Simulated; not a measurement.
## Single-point calculation, with input and output: BN

- system: BN (P6₃/mmc, 4 atoms in the cell)
- method: DFT, LDA, all-electron LAPW, scalar-relativistic; levels at fixed fractional wave vectors of a strained or displaced cell, no spin polarisation

The structure derives from an entry of the Crystallography Open Database. It belongs to a series of runs on one base structure; here: under 4 GPa.

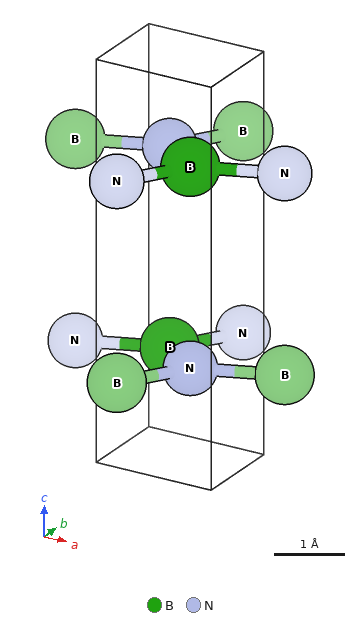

**Figure 1.** The input geometry (ball-and-stick view of the cell of the calculation, seen slightly off an axis; neighbours outside the cell are drawn fainter).

**Input**
```yaml
crystal:
  lattice:
    - [2.48170426277, 0.0, 0.0]
    - [-1.24085213138, 2.14921893624, 0.0]
    - [0.0, 0.0, 5.97106017169]
  atoms:
    - { symbol: B, position: [0.333333333333, 0.666666666667, 0.25] }
    - { symbol: B, position: [0.666666666667, 0.333333333333, 0.75] }
    - { symbol: "N", position: [0.333333333333, 0.666666666667, 0.75] }
    - { symbol: "N", position: [0.666666666667, 0.333333333333, 0.25] }
kpoints:
  mp_grid: { grid: [10, 10, 4] }
scf:
  occupations: { method: fixed }
  convergence: { dr2_threshold: 1.0e-10 }
hamiltonian:
  xc: lda
  pseudopotentials: { kind: all_electron, lapw: { basis_error: 0.0005 } }
output:
  forces: true
  stress: true
  eigenstates:
    kpoints:
      - [0.0, 0.0, 0.0]
      - [0.5, -0.5, 0.0]
      - [0.0, 0.5, 0.0]
      - [0.5, 0.0, 0.0]
      - [-0.625, 0.3125, 0.0]
      - [-0.3125, -0.3125, 0.0]
      - [-0.3125, 0.625, 0.0]
      - [0.0, 0.0, -0.5]
      - [-0.5, 0.0, -0.5]
      - [-0.5, 0.5, -0.5]
      - [0.0, -0.5, -0.5]
  eigenvalues: true
```

Run as:
```bash
dft run input.yaml --threads 1 --pin off --max-ram 3072MiB --backend cpu --events-out ev --progress --plain --runs-dir out
```

**Log**
```
LAPW: plane waves up to 12.387 Å⁻¹, error target 5.0e-4 eV per atom; small_component_spin mean_spin; B in spheres of 0.681 Å, 5 of its electrons in bands, Dirac shells []; N in spheres of 0.752 Å, 7 of its electrons in bands, Dirac shells [] (how accurate: hamiltonian.pseudopotentials.lapw.basis_error, Limitations)
Engine: dft, aarch64-unknown-linux-gnu
Pseudopotentials: kind: all_electron
Pseudopotential: B, LAPW, valence charge 5, lapw/all_electron/scalar/gaussian/B, Koelling and Harmon's equation, gaussian nucleus
Pseudopotential: N, LAPW, valence charge 7, lapw/all_electron/scalar/gaussian/N, Koelling and Harmon's equation, gaussian nucleus
Functional definition: SPW92
  exchange = slater_x
  correlation = pw_c
davidson cushion auto → on  (no smearing: the cushion is to keep the highest requested band from converging to the state above it; pin scf.eigensolver.cushion to override)
Crystal: 4 atoms, lattice volume = 31.848 Å³
Basis set: ecut = 584.5760152175476 eV, 1019 PW (Γ), exchange–correlation at level 2
Bands: 16, of which v1, the nominal top of the filled ones, is band 12 counted from 1 (11 counted from 0)
Symmetry: 24 space group operations
Space group: P63/mmc (ITA 194), of the structure as read, at distance tolerance 3.2e-5 Å
k-points: 42 of 400
Non-local potential: B, projectors of the file, none
Non-local potential: N, projectors of the file, none
Initial density: superposition of atomic densities (chi_scale 0.1, normalization cell, long waves kept (reshape's long-wave potential 0.00 eV rms))
Initial wavefunctions: plane waves of lowest kinetic energy (no species holds an atomic orbital)
Functional: x = slater, c = lda
iter 1 solved again at ethr=3.60e-2 eV; its pass at ethr=1.00e-1 eV (dr2=8.65e0 eV) is discarded
SCF iter   1: F=—  HF=-4309.468183 eV  |F-HF|=—  |Δ(HF+E_count)|=         —  Δρ=1.69e-1  dr2=8.65e0  ethr=3.60e-2  ⟨swp⟩=2.2  Hψ=4809  notcnv=0
preconditioner: auto → none  [insulator: Δε(μ)=5.997 eV  Ē_g=17.519 eV  n_scr=4 (ndim 8)  ℏωp=26.3 eV  f_vac=0.000  ε∞_Penn≈3.3]
iter 2 solved again at ethr=3.04e-3 eV; its pass at ethr=3.60e-2 eV (dr2=7.29e-1 eV) is discarded
SCF iter   2: F=—  HF=-4306.039568 eV  |F-HF|=—  |Δ(HF+E_count)|=    3.43e0  Δρ=6.25e-2  dr2=7.30e-1  ethr=3.04e-3  ⟨swp⟩=2.0  Hψ=3622  notcnv=0
SCF iter   3: F=—  HF=-4305.673694 eV  |F-HF|=—  |Δ(HF+E_count)|=   3.66e-1  Δρ=2.39e-2  dr2=1.18e-1  ethr=3.04e-3  ⟨swp⟩=3.0  Hψ=1949  notcnv=0
SCF iter   4: F=—  HF=-4305.632417 eV  |F-HF|=—  |Δ(HF+E_count)|=         —  Δρ=5.39e-3  dr2=4.82e-3  ethr=4.92e-4  ⟨swp⟩=3.0  Hψ=2019  notcnv=0
the basis was enlarged: its passes take 56.0 KiB over the memory plan, 1 of 1 planned eigensolver slots
SCF iter   5: F=—  HF=-4305.631281 eV  |F-HF|=—  |Δ(HF+E_count)|=   1.14e-3  Δρ=5.79e-4  dr2=4.40e-5  ethr=2.01e-5  ⟨swp⟩=3.0  Hψ=1892  notcnv=0
SCF iter   6: F=—  HF=-4305.631278 eV  |F-HF|=—  |Δ(HF+E_count)|=   3.19e-6  Δρ=4.18e-5  dr2=1.77e-7  ethr=1.84e-7  ⟨swp⟩=3.2  Hψ=1918  notcnv=0
SCF iter   7: F=—  HF=-4305.631278 eV  |F-HF|=—  |Δ(HF+E_count)|=   3.12e-8  Δρ=1.95e-6  dr2=6.75e-10  ethr=7.38e-10  ⟨swp⟩=3.6  Hψ=2000  notcnv=0
SCF iter   8: F=-4305.631278 eV  HF=-4305.631278 eV  |F-HF|=8.19e-12  |Δ(HF+E_count)|=  2.31e-10  Δρ=8.16e-8  dr2=1.43e-12  ethr=4.29e-12 (applied; sched 2.81e-12)  ⟨swp⟩=3.1  Hψ=1992  notcnv=0
SCF 1 converged in 8 iterations: F = -4305.631278 eV  dr2 = 1.43e-12
```

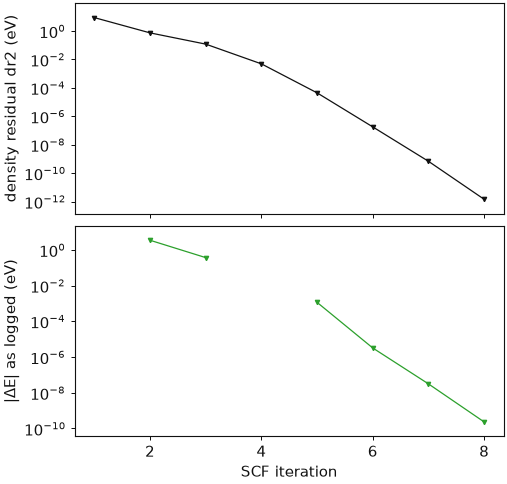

**Figure 2.** Convergence of the self-consistent field: density residual dr2 and size of the energy change against the SCF iteration. The residual falls at every step.

```
NSCF: frozen V_eff on 11 k-points
SCF converged after 8 iterations
Free energy (F): -4305.631278 eV
Harris-Foulkes:  -4305.631278 eV  (|F-HF|=8.19e-12)
Internal energy: -4305.631278 eV  (E = F + TS)
E sigma→0 (E₀):  -4305.631278 eV
Fermi energy:    6.106666 eV
--- Per-component energies (eV) ---
  E_band       = -2129.880542
  E_kinetic    = 4284.085160
  E_xc         = -565.990599
  E_electrostatic = -8023.725839  (all electrons and nuclei)
  E_smearing   = -0.000000  (= −TS)
  E_closure    = 0.000000  (closes the sum)
  E_atoms      = -4267.027354  (free atoms, spherical and without spin; not in F)
  Σ components = -4305.631278   (vs F -4305.631278, Δ=0.00e0)
  Basis errors (estimates in eV, not in F): energy 2.9e-4 per atom: plane waves 2.8e-4 (1.8e-4 summed), levels above the bands 0.0e0, relativity 1.2e-8, radial functions 1.4e-5, core shells 0.0e0; eigenvalues (radial functions only) 2.1e-6; not estimated: angular momenta, meshes, grids; target (lapw.basis_error) 5.0e-4; muffin-tin radii B 0.681 Å, N 0.752 Å
--- Forces (eV/Å), atoms counted from 1 ---
  atom   1  B      0.00000000    -0.00000000     0.00000000
  atom   2  B     -0.00000000     0.00000000     0.00000000
  atom   3  N     -0.00000000    -0.00000000     0.00000000
  atom   4  N      0.00000000     0.00000000     0.00000000
  max |Σ_I F_I| component: 1.48e-16 eV/Å
--- Stress (GPa, compression-positive) ---
        4.213204      -0.000000       0.000000
       -0.000000       4.213204       0.000000
        0.000000       0.000000       3.954098
  P = ⅓ Tr σ = 4.1268 GPa (41.268 kbar)
--- Band table (eV; the first three rows and the last of 42) ---
  k-point 0: bands = ["-364.7995", "-364.7995", "-163.3052", "-163.3052", "-11.8871", "-11.2266", "-0.9764", "2.5439", "4.7117", "4.7117", "4.8111", "4.8111", "11.9140", "17.4885", "17.6239", "17.6239"]
  k-point 1: bands = ["-364.7995", "-364.7995", "-163.3052", "-163.3052", "-11.8006", "-11.3353", "-0.5569", "1.8722", "4.7261", "4.7261", "4.7964", "4.7964", "12.8800", "16.7816", "17.6628", "17.6628"]
  k-point 2: bands = ["-364.7995", "-364.7995", "-163.3052", "-163.3052", "-11.5789", "-11.5789", "0.5464", "0.5464", "4.7611", "4.7611", "4.7611", "4.7611", "14.9430", "14.9430", "17.7593", "17.7593"]
  k-point 41: bands = ["-364.7995", "-364.7995", "-163.3050", "-163.3050", "-7.8630", "-7.8630", "-2.0943", "-2.0943", "-0.7777", "-0.7777", "5.8238", "5.8238", "10.7162", "10.7162", "17.9293", "17.9293"]
```

**Key numbers**

| quantity | value |
| --- | --- |
| outcome | converged |
| space group (tolerance 0.01 Å) | P6₃/mmc (194) |
| electrons in bands (core shells apart) | 24 |
| free energy | −4305.6313 eV |
| Fermi energy | 6.107 eV |
| gap on the k-point mesh | 3.95 eV |
| pressure | 4.13 GPa |
| largest force (length of the vector) | under 0.001 eV/Å |
| hardware | 1 thread of Arm Neoverse V2, 24 GiB of memory available, shared host |
| wall time | 16 s |
| peak memory | 0.38 GiB |
